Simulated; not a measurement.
## Geometry relaxation, with input and output: CH$_{6}$LiNSi

The run: geometry relaxation of CH$_{6}$LiNSi. Method and program: RKS PBE0-D4/def2-TZVP.

Figures and captions count atoms from 1; the log counts them from 0 in places.

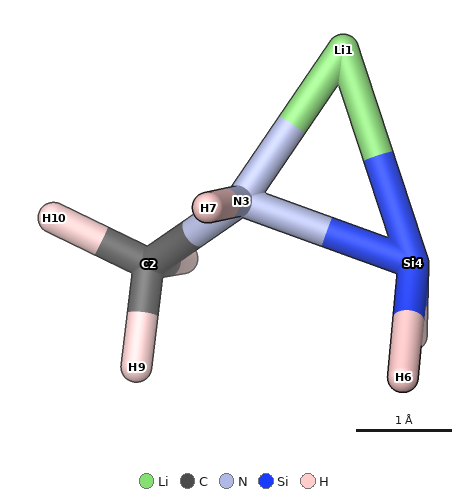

Fig. 1: The input geometry (stick view, seen at a tilt; atoms are numbered from 1 in the order of the input). Sticks mark near contacts. Bond lengths as drawn: C–H 1.11 Å, C–N 1.47 Å, H–N 1.03 Å, H–Si 1.53 Å, Li–N 1.93 Å, Li–Si 2.37 Å and N–Si 1.94 Å.

### The input
```yaml
crystal:
  periodic: [false, false, false]
  atoms:
    - {symbol: Li, position_ang: [-1.113942, 0.096171, 2.075980]}
    - {symbol: C, position_ang: [0.055052, -1.005249, -0.621341]}
    - {symbol: N, position_ang: [0.110889, -0.235141, 0.627124]}
    - {symbol: Si, position_ang: [-0.206631, 1.673027, 0.551830]}
    - {symbol: H, position_ang: [-0.927296, 1.714255, -0.798878]}
    - {symbol: H, position_ang: [1.154145, 2.212554, 0.100442]}
    - {symbol: H, position_ang: [1.056105, -0.342673, 1.029176]}
    - {symbol: H, position_ang: [-0.950803, -0.897597, -1.077141]}
    - {symbol: H, position_ang: [0.790997, -0.657507, -1.382335]}
    - {symbol: H, position_ang: [0.226601, -2.091719, -0.445330]}
basis:
  gaussian: {orbitals: def2-TZVP}
hamiltonian: {xc: pbe0, dispersion: d4}
relax: {f_tol: 0.005, max_steps: 200}
```

Run on 2 threads of Arm Neoverse V2, 23 GiB of memory available, shared host.

Command:
```bash
dft run in.yaml --threads 2 --pin off --events-out ev --progress --plain --max-ram 4352MiB
```

### The program's output
```
Functional definition: PBE0
  name "PBE0"
  cite "Adamo & Barone, J. Chem. Phys. 110, 6158 (1999) doi:10.1063/1.478522"
  cite "Perdew, Burke & Ernzerhof, Phys. Rev. Lett. 77, 3865 (1996) doi:10.1103/PhysRevLett.77.3865"
  parent pbe
  parameter a = 0.25
  parameter kappa = 0.804
  parameter beta = 0.06672455060314922
  exchange = (1 - a)*pbe_x(kappa = kappa, mu = beta*pi^2/3) + a*exact_x
  correlation = pbe_c(beta = beta)
996 factors; their error is unknown
mean field evaluation 1: about -10692.8719 eV, gradient 6.1e1 eV
mean field evaluation 2: about -10664.7530 eV, gradient 1.1e2 eV
mean field evaluation 4: about -10701.1048 eV, gradient 8.2e0 eV
mean field evaluation 8: about -10701.2497 eV, gradient 7.6e-2 eV
mean field evaluation 16: about -10701.2770 eV, gradient 3.7e-5 eV
mean field -10701.27699876 eV, -393.2646761185 hartree, gradient 1.4e-5 eV, S^2 0.000000; 0 other end points of the search recorded, 0 dependent functions left out
the calculation of the forces begins
reference -10701.27704187 eV, -393.2646777028 hartree; 18, 18 occupied and 131, 131 virtual orbitals, 996 factors
relax step   1: F+E_penalty+E_count = -10701.43440659 eV  Δ(F+E_penalty+E_count) = +0.000e0 eV  max|allowed force component| = 5.713e-1 eV/Å  Δτ_max = 0.0000 Å  (28 SCF iters, accepted)
these checks for a lower state are left out or cut short: starts, cluster_reference, orbital_swaps, neighbouring_geometries, increment
996 factors; their error is unknown
mean field -10701.31206711 eV, -393.2659648563 hartree, gradient 6.6e-6 eV, S^2 0.000000; 0 other end points of the search recorded, 0 dependent functions left out
the calculation of the forces begins
reference -10701.31211013 eV, -393.2659664375 hartree; 18, 18 occupied and 131, 131 virtual orbitals, 996 factors
relax step   2: F+E_penalty+E_count = -10701.46981075 eV  Δ(F+E_penalty+E_count) = -3.540e-2 eV  max|allowed force component| = 3.151e-1 eV/Å  Δτ_max = 0.0270 Å  (33 SCF iters, accepted)
these checks for a lower state are left out or cut short: starts, cluster_reference, orbital_swaps, neighbouring_geometries, increment
996 factors; their error is unknown
mean field evaluation 32: about -10701.3190 eV, gradient 6.5e-6 eV
mean field -10701.31898190 eV, -393.2662189703 hartree, gradient 6.5e-6 eV, S^2 0.000000; 0 other end points of the search recorded, 0 dependent functions left out
the calculation of the forces begins
reference -10701.31902492 eV, -393.2662205511 hartree; 18, 18 occupied and 131, 131 virtual orbitals, 996 factors
relax step   3: F+E_penalty+E_count = -10701.47700053 eV  Δ(F+E_penalty+E_count) = -7.190e-3 eV  max|allowed force component| = 8.088e-2 eV/Å  Δτ_max = 0.0186 Å  (33 SCF iters, accepted)
these checks for a lower state are left out or cut short: starts, cluster_reference, orbital_swaps, neighbouring_geometries, increment
996 factors; their error is unknown
mean field -10701.31932104 eV, -393.2662314334 hartree, gradient 6.6e-6 eV, S^2 0.000000; 0 other end points of the search recorded, 0 dependent functions left out
the calculation of the forces begins
reference -10701.31936412 eV, -393.2662330165 hartree; 18, 18 occupied and 131, 131 virtual orbitals, 996 factors
relax step   4: F+E_penalty+E_count = -10701.47710196 eV  Δ(F+E_penalty+E_count) = -1.014e-4 eV  max|allowed force component| = 8.089e-2 eV/Å  Δτ_max = 0.0232 Å  (32 SCF iters, accepted)
these checks for a lower state are left out or cut short: starts, cluster_reference, orbital_swaps, neighbouring_geometries, increment
996 factors; their error is unknown
mean field -10701.31984575 eV, -393.2662507163 hartree, gradient 6.5e-6 eV, S^2 0.000000; 0 other end points of the search recorded, 0 dependent functions left out
the calculation of the forces begins
reference -10701.31988880 eV, -393.2662522982 hartree; 18, 18 occupied and 131, 131 virtual orbitals, 996 factors
relax step   5: F+E_penalty+E_count = -10701.47772634 eV  Δ(F+E_penalty+E_count) = -6.244e-4 eV  max|allowed force component| = 1.596e-2 eV/Å  Δτ_max = 0.0106 Å  (33 SCF iters, accepted)
these checks for a lower state are left out or cut short: starts, cluster_reference, orbital_swaps, neighbouring_geometries, increment
996 factors; their error is unknown
mean field -10701.31990075 eV, -393.2662527374 hartree, gradient 6.5e-6 eV, S^2 0.000000; 0 other end points of the search recorded, 0 dependent functions left out
the calculation of the forces begins
reference -10701.31994381 eV, -393.2662543197 hartree; 18, 18 occupied and 131, 131 virtual orbitals, 996 factors
relax step   6: F+E_penalty+E_count = -10701.47776737 eV  Δ(F+E_penalty+E_count) = -4.102e-5 eV  max|allowed force component| = 1.200e-2 eV/Å  Δτ_max = 0.0045 Å  (34 SCF iters, accepted)
these checks for a lower state are left out or cut short: starts, cluster_reference, orbital_swaps, neighbouring_geometries, increment
996 factors; their error is unknown
mean field -10701.31993881 eV, -393.2662541363 hartree, gradient 6.5e-6 eV, S^2 0.000000; 0 other end points of the search recorded, 0 dependent functions left out
the calculation of the forces begins
reference -10701.31998187 eV, -393.2662557184 hartree; 18, 18 occupied and 131, 131 virtual orbitals, 996 factors
relax step   7: F+E_penalty+E_count = -10701.47780645 eV  Δ(F+E_penalty+E_count) = -3.908e-5 eV  max|allowed force component| = 8.442e-3 eV/Å  Δτ_max = 0.0081 Å  (33 SCF iters, accepted)
these checks for a lower state are left out or cut short: starts, cluster_reference, orbital_swaps, neighbouring_geometries, increment
996 factors; their error is unknown
mean field evaluation 64: about -10701.3200 eV, gradient 1.0e-4 eV
mean field -10701.31995409 eV, -393.2662546976 hartree, gradient 6.5e-6 eV, S^2 0.000000; 0 other end points of the search recorded, 0 dependent functions left out
the calculation of the forces begins
reference -10701.31999714 eV, -393.2662562799 hartree; 18, 18 occupied and 131, 131 virtual orbitals, 996 factors
relax step   8: F+E_penalty+E_count = -10701.47782593 eV  Δ(F+E_penalty+E_count) = -1.948e-5 eV  max|allowed force component| = 1.124e-2 eV/Å  Δτ_max = 0.0076 Å  (33 SCF iters, accepted)
these checks for a lower state are left out or cut short: starts, cluster_reference, orbital_swaps, neighbouring_geometries, increment
996 factors; their error is unknown
mean field -10701.31996553 eV, -393.2662551179 hartree, gradient 6.5e-6 eV, S^2 0.000000; 0 other end points of the search recorded, 0 dependent functions left out
the calculation of the forces begins
reference -10701.32000859 eV, -393.2662567003 hartree; 18, 18 occupied and 131, 131 virtual orbitals, 996 factors
relax step   9: F+E_penalty+E_count = -10701.47783889 eV  Δ(F+E_penalty+E_count) = -1.296e-5 eV  max|allowed force component| = 8.634e-3 eV/Å  Δτ_max = 0.0066 Å  (33 SCF iters, accepted)
these checks for a lower state are left out or cut short: starts, cluster_reference, orbital_swaps, neighbouring_geometries, increment
996 factors; their error is unknown
mean field -10701.31997082 eV, -393.2662553124 hartree, gradient 6.5e-6 eV, S^2 0.000000; 0 other end points of the search recorded, 0 dependent functions left out
the calculation of the forces begins
reference -10701.32001388 eV, -393.2662568950 hartree; 18, 18 occupied and 131, 131 virtual orbitals, 996 factors
relax step  10: F+E_penalty+E_count = -10701.47784473 eV  Δ(F+E_penalty+E_count) = -5.837e-6 eV  max|allowed force component| = 2.782e-3 eV/Å  Δτ_max = 0.0023 Å  (34 SCF iters, accepted)
996 factors; their error is unknown
mean field evaluation 96: about -10701.2924 eV, gradient 7.0e-2 eV
```

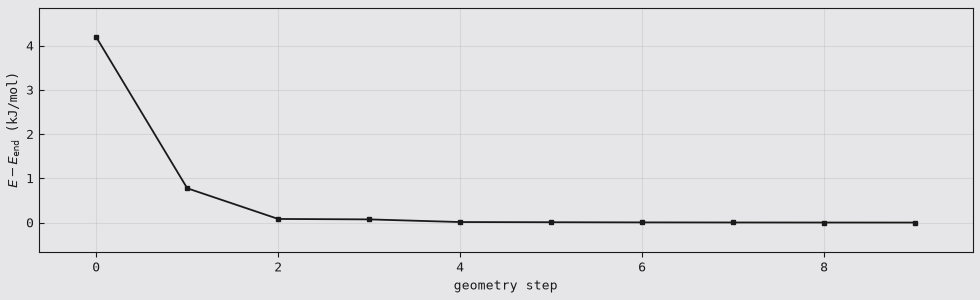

Fig. 2: Progress of the relaxation, step by step (the first geometry is step 0 here and step 1 in the log).

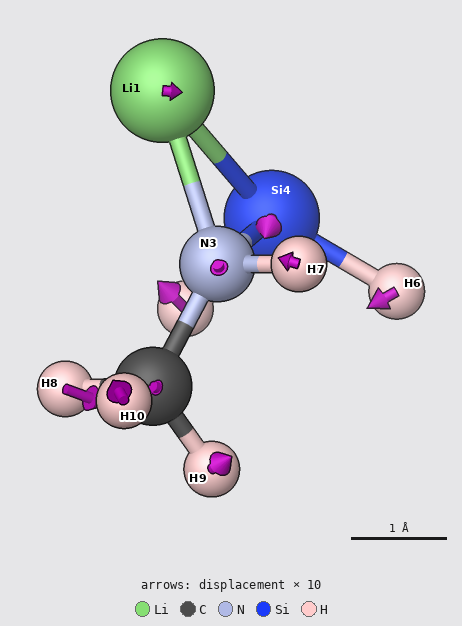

Fig. 3: The starting structure with the displacements as pink arrows, magnified 10 times (ball-and-stick view, seen at a tilt). The two geometries are laid on each other by the best rigid fit. The energy falls by 4.19 kJ/mol in 9 geometry steps. The largest force component goes from 0.57 to 0.0028 eV/Å. H8 moves most after the best rigid fit: 0.058 Å. Largest moves by element: H 0.058 Å, Si 0.041 Å, Li 0.022 Å, N 0.020 Å, C 0.016 Å. Distances before and after: N3–Si4 1.936 → 1.883 Å, Li1–Si4 2.373 → 2.348 Å, Si4–H5 1.531 → 1.513 Å, C2–H8 1.110 → 1.092 Å. (Atoms are counted from 1 in the order of the input.)

```
mean field -10701.31997082 eV, -393.2662553124 hartree, gradient 6.5e-6 eV, S^2 0.000000; 1 other end points of the search recorded, 0 dependent functions left out
the calculation of the forces begins
reference -10701.32001388 eV, -393.2662568950 hartree; 18, 18 occupied and 131, 131 virtual orbitals, 996 factors
Total energy: -10701.47788779 eV, -393.2720586541 hartree
Atom 0 at    -1.095243     0.107402     2.078313 Å, force     0.001345     0.001004    -0.000759 eV/Å
Atom 1 at     0.061253    -0.991490    -0.626387 Å, force     0.001075    -0.000603    -0.002068 eV/Å
Atom 2 at     0.112175    -0.220824     0.613251 Å, force    -0.002641    -0.002782    -0.000601 eV/Å
Atom 3 at    -0.193324     1.636113     0.541655 Å, force    -0.000424     0.001874     0.000619 eV/Å
Atom 4 at    -0.951826     1.678588    -0.766479 Å, force     0.001150     0.000207     0.000450 eV/Å
Atom 5 at     1.134428     2.190376     0.078085 Å, force    -0.001145    -0.000932    -0.000279 eV/Å
Atom 6 at     1.032258    -0.347528     1.028519 Å, force     0.001146     0.000787     0.001004 eV/Å
Atom 7 at    -0.916017    -0.854378    -1.093035 Å, force     0.001160    -0.000467     0.000675 eV/Å
Atom 8 at     0.815172    -0.669000    -1.354415 Å, force    -0.001439     0.000127     0.001426 eV/Å
Atom 9 at     0.196241    -2.063138    -0.439980 Å, force    -0.000227     0.000786    -0.000467 eV/Å
Dipole moment:    -0.262275    -0.935509     0.615927 e Å
```

### Trajectory as extended XYZ (Å, eV, eV/Å), 10 frames, from step=1 to step=10
```
10
Properties=species:S:1:pos:R:3:forces:R:3 step=1 energy=-10701.43441
Li   -1.1139    0.0962    2.0760    0.0631   0.0287  -0.0741
C     0.0551   -1.0052   -0.6213   -0.0526  -0.1448  -0.3147
N     0.1109   -0.2351    0.6271    0.4239   0.2685   0.0031
Si   -0.2066    1.6730    0.5518    0.2098  -0.4433  -0.3267
H    -0.9273    1.7143   -0.7989    0.1142  -0.0233   0.2491
H     1.1541    2.2126    0.1004   -0.2594  -0.1076   0.1158
H     1.0561   -0.3427    1.0292   -0.5713   0.0612  -0.2670
H    -0.9508   -0.8976   -1.0771    0.5019  -0.0310   0.2594
H     0.7910   -0.6575   -1.3823   -0.3491  -0.1525   0.4080
H     0.2266   -2.0917   -0.4453   -0.0806   0.5441  -0.0528
10
Properties=species:S:1:pos:R:3:forces:R:3 step=2 energy=-10701.46981
Li   -1.1063    0.1007    2.0699    0.0238   0.0143  -0.0203
C     0.0546   -0.9961   -0.6211   -0.0278  -0.0765  -0.1091
N     0.1117   -0.2318    0.6231    0.1264   0.2766   0.0025
Si   -0.2042    1.6560    0.5410    0.0697  -0.3151  -0.0801
H    -0.9247    1.6877   -0.7947    0.0434   0.0083   0.0717
H     1.1472    2.1915    0.1075   -0.0804  -0.0218   0.0251
H     1.0489   -0.3362    1.0160   -0.1740   0.0058  -0.0596
H    -0.9397   -0.8831   -1.0702    0.1512  -0.0117   0.0705
H     0.7872   -0.6522   -1.3684   -0.1052  -0.0410   0.1211
H     0.2205   -2.0704   -0.4437   -0.0271   0.1613  -0.0217
10
Properties=species:S:1:pos:R:3:forces:R:3 step=3 energy=-10701.47700
Li   -1.0994    0.1009    2.0704   -0.0106   0.0051   0.0190
C     0.0542   -0.9906   -0.6211    0.0035  -0.0302  -0.0090
N     0.1132   -0.2244    0.6200   -0.0075   0.0809  -0.0286
Si   -0.2033    1.6381    0.5365    0.0044  -0.0562   0.0078
H    -0.9193    1.6777   -0.7944   -0.0147   0.0008  -0.0052
H     1.1387    2.1818    0.1063    0.0144   0.0178   0.0044
H     1.0433   -0.3336    1.0157    0.0138  -0.0175   0.0190
H    -0.9338   -0.8740   -1.0695   -0.0163   0.0057  -0.0034
H     0.7863   -0.6502   -1.3622    0.0130   0.0071  -0.0091
H     0.2152   -2.0596   -0.4423    0.0002  -0.0134   0.0051
10
Properties=species:S:1:pos:R:3:forces:R:3 step=4 energy=-10701.47710
Li   -1.0934    0.1068    2.0754   -0.0010  -0.0012  -0.0034
C     0.0585   -0.9980   -0.6265   -0.0188   0.0809   0.0247
N     0.1144   -0.2221    0.6097    0.0009   0.0048   0.0467
Si   -0.1982    1.6353    0.5356   -0.0052  -0.0034   0.0265
H    -0.9370    1.6873   -0.7829    0.0072  -0.0141  -0.0038
H     1.1348    2.2003    0.1017    0.0016  -0.0124  -0.0110
H     1.0359   -0.3462    1.0222    0.0074   0.0088  -0.0006
H    -0.9269   -0.8662   -1.0777    0.0185  -0.0298  -0.0390
H     0.8023   -0.6633   -1.3592   -0.0125  -0.0419  -0.0300
H     0.2047   -2.0679   -0.4387    0.0020   0.0082  -0.0101
10
Properties=species:S:1:pos:R:3:forces:R:3 step=5 energy=-10701.47773
Li   -1.0957    0.1056    2.0757   -0.0008  -0.0013  -0.0012
C     0.0570   -0.9932   -0.6254   -0.0029   0.0160   0.0152
N     0.1143   -0.2201    0.6130    0.0071  -0.0126   0.0050
Si   -0.1996    1.6361    0.5382    0.0011   0.0000  -0.0047
H    -0.9325    1.6778   -0.7842   -0.0003   0.0070   0.0019
H     1.1365    2.1932    0.1024   -0.0038   0.0020  -0.0042
H     1.0386   -0.3407    1.0209   -0.0056  -0.0037  -0.0036
H    -0.9276   -0.8671   -1.0799    0.0061  -0.0024  -0.0038
H     0.7986   -0.6627   -1.3623   -0.0014  -0.0054  -0.0025
H     0.2055   -2.0629   -0.4388    0.0005   0.0004  -0.0021
10
Properties=species:S:1:pos:R:3:forces:R:3 step=6 energy=-10701.47777
Li   -1.0959    0.1049    2.0757   -0.0006   0.0008   0.0001
C     0.0576   -0.9931   -0.6250    0.0005   0.0015   0.0076
N     0.1146   -0.2208    0.6138   -0.0023  -0.0004  -0.0120
Si   -0.1992    1.6359    0.5384    0.0042   0.0039   0.0040
H    -0.9345    1.6814   -0.7824   -0.0021  -0.0046   0.0011
H     1.1351    2.1939    0.0987   -0.0005  -0.0010   0.0002
H     1.0385   -0.3424    1.0219   -0.0013   0.0005  -0.0009
H    -0.9258   -0.8659   -1.0815    0.0001   0.0011   0.0000
H     0.8005   -0.6646   -1.3614    0.0019   0.0006   0.0006
H     0.2041   -2.0631   -0.4387    0.0000  -0.0025  -0.0008
10
Properties=species:S:1:pos:R:3:forces:R:3 step=7 energy=-10701.47781
Li   -1.0959    0.1061    2.0755   -0.0008  -0.0022   0.0024
C     0.0588   -0.9926   -0.6252   -0.0004  -0.0045  -0.0084
N     0.1146   -0.2208    0.6133   -0.0018   0.0048   0.0071
Si   -0.1971    1.6360    0.5399    0.0014   0.0010  -0.0027
H    -0.9399    1.6788   -0.7770   -0.0018   0.0003   0.0009
H     1.1343    2.1944    0.0924    0.0013  -0.0015  -0.0005
H     1.0371   -0.3443    1.0242   -0.0014  -0.0006  -0.0021
H    -0.9226   -0.8614   -1.0850    0.0011   0.0011   0.0009
H     0.8053   -0.6667   -1.3592    0.0014  -0.0004   0.0006
H     0.2004   -2.0635   -0.4393    0.0011   0.0020   0.0018
10
Properties=species:S:1:pos:R:3:forces:R:3 step=8 energy=-10701.47783
Li   -1.0959    0.1066    2.0761    0.0008  -0.0016   0.0016
C     0.0600   -0.9920   -0.6256   -0.0004  -0.0058  -0.0112
N     0.1142   -0.2206    0.6130   -0.0059   0.0020   0.0098
Si   -0.1956    1.6362    0.5407    0.0031   0.0004  -0.0005
H    -0.9458    1.6787   -0.7721    0.0011   0.0003   0.0000
H     1.1344    2.1925    0.0865   -0.0009   0.0006  -0.0015
H     1.0355   -0.3457    1.0260   -0.0006   0.0011  -0.0017
H    -0.9196   -0.8579   -1.0883    0.0020   0.0003   0.0010
H     0.8098   -0.6683   -1.3573    0.0000  -0.0002   0.0014
H     0.1981   -2.0634   -0.4394    0.0009   0.0029   0.0011
10
Properties=species:S:1:pos:R:3:forces:R:3 step=9 energy=-10701.47784
Li   -1.0955    0.1069    2.0775    0.0017   0.0002  -0.0003
C     0.0610   -0.9916   -0.6261    0.0003  -0.0034  -0.0086
N     0.1131   -0.2206    0.6130   -0.0046  -0.0013   0.0071
Si   -0.1939    1.6361    0.5417    0.0013   0.0018  -0.0026
H    -0.9500    1.6783   -0.7679   -0.0002   0.0004   0.0009
H     1.1340    2.1915    0.0800   -0.0003  -0.0005   0.0007
H     1.0334   -0.3472    1.0279    0.0011   0.0014   0.0002
H    -0.9169   -0.8547   -1.0918    0.0027  -0.0008   0.0007
H     0.8140   -0.6693   -1.3551   -0.0021  -0.0005   0.0020
H     0.1961   -2.0633   -0.4397    0.0002   0.0027  -0.0001
10
Properties=species:S:1:pos:R:3:forces:R:3 step=10 energy=-10701.47784
Li   -1.0952    0.1074    2.0783    0.0013   0.0010  -0.0008
C     0.0613   -0.9915   -0.6264    0.0011  -0.0006  -0.0021
N     0.1122   -0.2208    0.6133   -0.0026  -0.0028  -0.0006
Si   -0.1933    1.6361    0.5417   -0.0004   0.0019   0.0006
H    -0.9518    1.6786   -0.7665    0.0011   0.0002   0.0004
H     1.1344    2.1904    0.0781   -0.0011  -0.0009  -0.0003
H     1.0323   -0.3475    1.0285    0.0011   0.0008   0.0010
H    -0.9160   -0.8544   -1.0930    0.0012  -0.0005   0.0007
H     0.8152   -0.6690   -1.3544   -0.0014   0.0001   0.0014
H     0.1962   -2.0631   -0.4400   -0.0002   0.0008  -0.0005
```

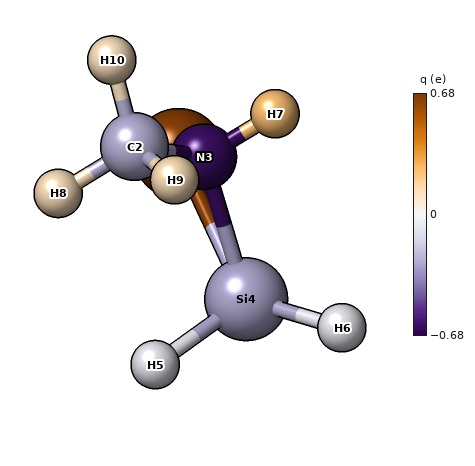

Fig. 4: Mulliken charges, as the colour of each atom (ball-and-stick view, seen at a tilt; atoms are numbered from 1 in the order of the input). By element: Li +0.65, C −0.25, N −0.62, Si −0.27 and H −0.06 to +0.24 e.

### Key numbers

| quantity | value |
| --- | --- |
| outcome | converged |
| total energy | −10701.4779 eV |
| mean-field energy | −10701.3200 eV |
| dispersion energy | −0.1579 eV |
| SCF solution under orbital rotations | stable |
| largest force (length of the vector) at the end | 0.004 eV/Å |
| dipole moment | 5.53 D |
| wall time | 36 s (CPU time 68 s) |
| peak memory | 0.3 GiB |
